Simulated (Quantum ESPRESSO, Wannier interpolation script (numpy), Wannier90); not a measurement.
# Pd: cost and accuracy of the Hall conductivities, part 2 of 2

Aim: repeat the whole chain for Pd with tighter settings, and see what each step buys.

Quantum ESPRESSO and Wannier90; PBE, plane waves, spinors with spin–orbit coupling; Wannier interpolation.

So far, spin Hall conductivity: step 6 (Berry-phase sums) 1231.

In doubt: a PseudoDojo file used here is known to give poor structures and forces, which bears on pressures, cells, forces and phonons.

## Step 9: Berry-phase sums

Level of this step: Wannier interpolation of PBE plane-wave DFT on spinors with spin-orbit coupling, PseudoDojo norm-conserving fully relativistic potentials; rigid bands, intrinsic parts (Wannier interpolation script (numpy)).

The same sums are made on Wannier90's model.

Input file berry.in:

```
seed = w
model = wannier90
reduce_mesh = true
fermi_energy = 19.79534
temperature = 300
threads = 4
electrons = 10
meshes = 42 42 42  96 96 96  138 138 138
outer_window = 12.47 59.94
frozen_window = 12.47 22.8
l_leaves_out = 2  # p shells of the metals
broadening = 0.1
```

Launch:

```console
> python berry.py berry.in
```

Log:

```text
Wannier interpolation of Berry-phase quantities

 bands 38, functions 18, k-points 216 (6 6 6), neighbours 8
 states in the outer window: 30 to 34; frozen: 10 to 12
 subspace: Omega_I = 13.8590 A^2 [...]; least singular value of the projections 1.66e-01; [...]; share on the trial orbitals 0.9923
 total spread 24.5201 A^2
   n      centre (A)                     spread (A^2)
   1    0.0000    0.0000    0.0000     2.0563
   2    0.0000    0.0000    0.0000     2.0563
   3    0.0000    0.0000    0.0000     2.2381
   4    0.0000    0.0000    0.0000     2.2381
   5    0.0000    0.0000    0.0000     2.2381
   6    0.0000    0.0000    0.0000     2.2381
[...]
sums are averaged over 96 operations of the point group (48 with time reversal)
 Fermi level of the model for 10 electrons at 300 K: 19.8120 eV (+17 meV from the typed one)
 model ready after 4 s

 anomalous Hall conductivity at the Fermi level (S/cm)
   mesh            T = 0: yz          zx          xy    |  T: yz          zx          xy       seconds   points summed
   42   42   42          0.0         0.0         0.0  |         0.0         0.0         0.0      10.9     74088
   96   96   96          0.0         0.0         0.0  |         0.0         0.0         0.0       4.8     31320
  138  138  138          0.0         0.0         0.0  |         0.0         0.0         0.0      11.7     78624
 mesh 42 42 42: spin Hall z:xy x:yz y:zx    1149.3    1149.3    1149.3; orbital     305.7     305.7     305.7; Nernst   0.000   0.000   0.000
 mesh 96 96 96: spin Hall z:xy x:yz y:zx    1144.0    1144.0    1144.0; orbital     297.2     297.2     297.2; Nernst   0.000   0.000   0.000
 mesh 138 138 138: spin Hall z:xy x:yz y:zx    1147.0    1147.0    1147.0; orbital     298.1     298.1     298.1; Nernst   0.000   0.000   0.000
 largest part removed by the averaging on the shifted mesh 42 42 42 (noise of model and mesh): ahc 0, shc 7, ohc 19

 at the Fermi level, T = 300 K: states below 10.000, density of states 2.508 /eV a cell
[...]
plasma energies xx yy zz (eV):    7.103    7.103    7.103
[...]
spin Hall conductivity ((hbar/e) S/cm); rows current, columns field
   x         0.0        0.0        0.0
             0.0        0.0     1147.0
             0.0    -1147.0        0.0
   y         0.0        0.0    -1147.0
             0.0        0.0        0.0
          1147.0        0.0        0.0
   z         0.0     1147.0        0.0
         -1147.0        0.0        0.0
             0.0        0.0        0.0
 orbital (atom-centred) Hall conductivity ((hbar/e) S/cm); rows current, columns field
   x         0.0        0.0        0.0
             0.0        0.0      298.1
             0.0     -298.1        0.0
   y         0.0        0.0     -298.1
             0.0        0.0        0.0
           298.1        0.0        0.0
   z         0.0      298.1        0.0
          -298.1        0.0        0.0
             0.0        0.0        0.0
[...]
done after 32 s
```

Run time: 32 s. Hardware: 4 threads of Arm Neoverse V1, shared host; peak memory 0.26 GiB.

The model follows the run's bands within 1.5 eV of the Fermi energy to 15 meV r.m.s. and 87 meV at worst, inside the 50 and 400 meV that were set as limits.

On the meshes from coarse to fine the spin Hall component z:xy at 300 K reads 1149, 1144 and 1147 (hbar/e) S/cm. The last step changes it by under 1 %, so at the Fermi energy the sum has settled for this model.

## Step 10: The state with spin–orbit coupling, Quantum ESPRESSO

The chain is run anew with the cutoff, the self-consistent mesh, the Wannier mesh and the top of the frozen window raised together, so their effects aren't told apart.

Input file scf.in:

```
&control
  calculation = 'scf', prefix = 'w', outdir = './tmp', pseudo_dir = './pseudo'
/
&system
  ibrav = 0, nat = 1, ntyp = 1
  ecutwfc = 82
  occupations = 'smearing', smearing = 'fd', degauss = 0.003675
  nbnd = 29
  noncolin = .true., lspinorb = .true.
/
&electrons
  conv_thr = 1e-09, mixing_beta = 0.4, mixing_mode = 'plain', electron_maxstep = 100
/
CELL_PARAMETERS angstrom
 0.00000000 1.94650000 1.94650000
 1.94650000 0.00000000 1.94650000
 1.94650000 1.94650000 0.00000000
ATOMIC_SPECIES
 Pd 1.0 Pd.upf
ATOMIC_POSITIONS crystal
 Pd 0.00000000 0.00000000 0.00000000
K_POINTS automatic
 12 12 12 0 0 0
```

Launch:

```console
> OMP_NUM_THREADS=1 mpirun -n 4 pw.x -nk 4 -in scf.in > scf.out
```

Log:

```text
[excerpt: banner, timings and solver notes left out]
[banner, memory and clock lines left out]
     bravais-lattice index     =            0
     lattice parameter (alat)  =       5.2020  a.u.
     unit-cell volume          =      99.5382 (a.u.)^3
     number of atoms/cell      =            1
     number of atomic types    =            1
     number of electrons       =        18.00
     number of Kohn-Sham states=           29
[...]
The total energy is F=E-TS. E is the sum of the following terms:
     one-electron contribution =     -78.30997551 Ry
     hartree contribution      =      51.63738149 Ry
     xc contribution           =     -42.36032184 Ry
     ewald contribution        =    -201.92403443 Ry
     convergence has been achieved in  10 iterations
     XML data file, charge density, pseudopotentials, collected wavefunctions
                                        0.00s GPU  (     653 calls)
                                        0.00s GPU  (     653 calls)
[key lines of the parts left out:]
!    total energy              =    -270.95833314 Ry
the Fermi energy is    19.8104 ev
```

Elapsed: 20 s, on 4 MPI ranks.

Numbers from this step:

* Fermi energy: 19.81 eV

The run, held to time reversal, converged; its Fermi energy lies at 19.81 eV on this program's zero.

Against the run before, the free energy moves by -18 meV an atom.

## Step 11: Wannier90

Wannier90 is run for this member, with no localisation steps.

Input file w.win:

```
num_wann = 18
num_bands = 38
exclude_bands = 1-8
dis_win_max = 59.94
dis_froz_max = 23.81
dis_num_iter = 100
dis_conv_tol = 1e-7
dis_mix_ratio = 0.8
num_iter = 0
conv_tol = 1e-6
conv_window = 4
num_print_cycles = 50
guiding_centres = true
spinors = true
spn_formatted = true
write_u_matrices = true
begin projections
f=0.000000,0.000000,0.000000:s;p;d
end projections
begin unit_cell_cart
ang
 0.00000000 1.94650000 1.94650000
 1.94650000 0.00000000 1.94650000
 1.94650000 1.94650000 0.00000000
end unit_cell_cart
begin atoms_frac
Pd 0.00000000 0.00000000 0.00000000
end atoms_frac
mp_grid = 7 7 7
begin kpoints
 0.0000000000 0.0000000000 0.0000000000
 0.0000000000 0.0000000000 0.1428571429
 0.0000000000 0.0000000000 0.2857142857
 ... (the rest of the uniform mesh)
end kpoints
```

Launch:

```console
> OMP_NUM_THREADS=1 mpirun -n 4 wannier90.x w > wannier90.out
```

Log:

```text
[excerpt: banners, tables of k-points and intermediate centres left out]
                                    SYSTEM
                                    ------
                              Lattice Vectors (Ang)
                    a_1     0.000000   1.946500   1.946500
                    a_2     1.946500   0.000000   1.946500
                    a_3     1.946500   1.946500   0.000000
                   Unit Cell Volume:      14.75004  (Ang^3)
                        Reciprocal-Space Vectors (Ang^-1)
                    b_1    -1.613970   1.613970   1.613970
[...]
 All done: wannier90 exiting
```

This step gave:

```yaml
gauge_invariant_spread: 14.03 Å²
diagonal_spread: 5.29e-4 Å²
off_diagonal_spread: 10.74 Å²
total_spread: 24.77 Å²
```

Interpolated by postw90 (geninterp) along a path through the zone, the model misses the run's bands near the Fermi energy by 11 meV r.m.s. (109 meV at most).

## Step 12: Sums over the zone

The same sums are made on Wannier90's model.

Input file berry.in:

```
seed = w
model = wannier90
reduce_mesh = true
fermi_energy = 19.81040
temperature = 300
threads = 4
electrons = 10
meshes = 42 42 42  91 91 91  140 140 140
outer_window = 12.47 59.94
frozen_window = 12.47 23.81
l_leaves_out = 2  # p shells of the metals
broadening = 0.1
```

Launch:

```console
> python berry.py berry.in
```

Log:

```text
Wannier interpolation of Berry-phase quantities

 bands 38, functions 18, k-points 343 (7 7 7), neighbours 8
 states in the outer window: 30 to 36; frozen: 10 to 12
 subspace: Omega_I = 14.0336 A^2 [...]; least singular value of the projections 1.66e-01; [...]; share on the trial orbitals 0.9933
 total spread 24.7694 A^2
   n      centre (A)                     spread (A^2)
   1    0.0000    0.0000    0.0000     2.0808
   2    0.0000    0.0000    0.0000     2.0808
   3    0.0000    0.0000    0.0000     2.2618
   4    0.0000    0.0000    0.0000     2.2618
   5    0.0000    0.0000    0.0000     2.2618
   6    0.0000    0.0000    0.0000     2.2618
[...]
sums are averaged over 96 operations of the point group (48 with time reversal)
 Fermi level of the model for 10 electrons at 300 K: 19.8256 eV (+15 meV from the typed one)
 model ready after 5 s

 anomalous Hall conductivity at the Fermi level (S/cm)
   mesh            T = 0: yz          zx          xy    |  T: yz          zx          xy       seconds   points summed
   42   42   42          0.0         0.0         0.0  |         0.0         0.0         0.0      10.7     74088
   91   91   91          0.0         0.0         0.0  |         0.0         0.0         0.0       4.3     28812
  140  140  140          0.0         0.0         0.0  |         0.0         0.0         0.0      12.4     87808
 mesh 42 42 42: spin Hall z:xy x:yz y:zx    1104.7    1104.7    1104.7; orbital     251.1     251.1     251.1; Nernst   0.000   0.000   0.000
 mesh 91 91 91: spin Hall z:xy x:yz y:zx    1106.4    1106.4    1106.4; orbital     251.7     251.7     251.7; Nernst   0.000   0.000   0.000
 mesh 140 140 140: spin Hall z:xy x:yz y:zx    1110.5    1110.5    1110.5; orbital     256.5     256.5     256.5; Nernst   0.000   0.000   0.000
 largest part removed by the averaging on the shifted mesh 42 42 42 (noise of model and mesh): ahc 0, shc 7, ohc 26

 at the Fermi level, T = 300 K: states below 10.000, density of states 2.485 /eV a cell
[...]
plasma energies xx yy zz (eV):    7.150    7.150    7.150
[...]
spin Hall conductivity ((hbar/e) S/cm); rows current, columns field
   x         0.0        0.0        0.0
             0.0        0.0     1110.5
             0.0    -1110.5        0.0
   y         0.0        0.0    -1110.5
             0.0        0.0        0.0
          1110.5        0.0        0.0
   z         0.0     1110.5        0.0
         -1110.5        0.0        0.0
             0.0        0.0        0.0
 orbital (atom-centred) Hall conductivity ((hbar/e) S/cm); rows current, columns field
   x         0.0        0.0        0.0
             0.0        0.0      256.5
             0.0     -256.5        0.0
   y         0.0        0.0     -256.5
             0.0        0.0        0.0
           256.5        0.0        0.0
   z         0.0      256.5        0.0
          -256.5        0.0        0.0
             0.0        0.0        0.0
[...]
done after 32 s
```

It took 33 s on 4 threads; peak memory 0.39 GiB.

The model follows the run's bands within 1.5 eV of the Fermi energy to 11 meV r.m.s. and 109 meV at worst, inside the 50 and 400 meV that were set as limits.

On the meshes from coarse to fine the spin Hall component z:xy at 300 K reads 1105, 1106 and 1110 (hbar/e) S/cm. The last step changes it by under 1 %, so at the Fermi energy the sum has settled for this model.

## Step 13: The runs together

```
                                   run  spin Hall conductivity ((hbar/e) S/cm)  miss along the path near the Fermi energy, r.m.s. (eV)
    843.6 eV, SCF 7×7×7, Wannier 5×5×5                                    1231                                                  0.0306
    952.4 eV, SCF 9×9×9, Wannier 6×6×6                                    1147                                                  0.0148
1115.7 eV, SCF 12×12×12, Wannier 7×7×7                                    1110                                                  0.0114
```

The runs together, line z:xy. Spin Hall conductivity, z:xy against shift of the Fermi energy, zero at the neutral filling; values in (hbar/e) S/cm:

```
shift of the Fermi energy (eV)  843.6 eV, SCF 7×7×7, Wannier 5×5×5  952.4 eV, SCF 9×9×9, Wannier 6×6×6  1115.7 eV, SCF 12×12×12, Wannier 7×7×7
                          -1.4                                -131                               -90.5                                   -95.9
                          -1.2                                -138                                -103                                    -124
                          -1.0                                 227                                 214                                     178
                          -0.8                                 541                                 498                                     498
                          -0.6                                 942                                 979                                     995
                          -0.4                                1581                                1606                                    1616
                          -0.2                                1779                                1662                                    1620
                           0.0                                1231                                1147                                    1110
                           0.2                                 724                                 678                                     667
                           0.4                                 387                                 360                                     357
                           0.6                                 289                                 275                                     273
                           0.8                                 239                                 228                                     228
                           1.0                                 204                                 194                                     194
                           1.2                                 176                                 168                                     169
                           1.4                                 153                                 147                                     147
```

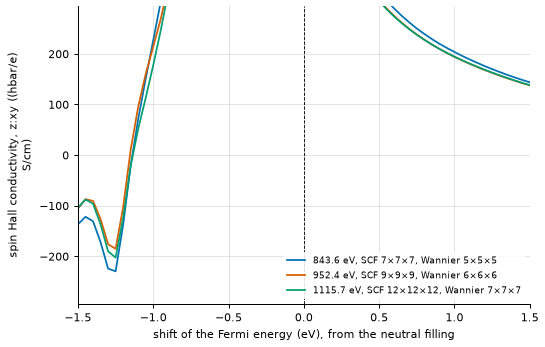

Spin Hall conductivity, z:xy, plotted against shift of the Fermi energy.

## Step 14: What came out

```
spin Hall conductivity z:xy, 843.6 eV, SCF 7×7×7, Wannier 5×5×5     : 1231 (hbar/e) S/cm
spin Hall conductivity z:xy, 952.4 eV, SCF 9×9×9, Wannier 6×6×6     : 1147 (hbar/e) S/cm
spin Hall conductivity z:xy, 1115.7 eV, SCF 12×12×12, Wannier 7×7×7 : 1110 (hbar/e) S/cm
```

**Reading.** From the first to the last of the runs compared the spin Hall conductivity goes from 1231 to 1110 (hbar/e) S/cm; the last two runs agree within 4 %. Only the intrinsic part is computed; wherever there are carriers, scattering adds side-jump and skew parts of either sign.

[Logs and program files are shortened in this print: banners, set-up blocks, solver, clock and traceback lines can be left out without a mark of their own.]

[Logs are printed without paths, hosts, clocks, repeated set-up lines and the standing remarks that a program may print on its own settings, such as how far it seeks lower states.]

[Hosts, paths, dates, database ids (printed as entryN), source tags and the programs' standing remarks are cut or masked in the printed files.]

[Where a cell is said to come from a database of computed structures, the database is the Materials Project.]

[Lattice constants of own cells that a recipe calls measured were typed without a cited source.]

[This study's Quantum ESPRESSO runs used version 7.5.]
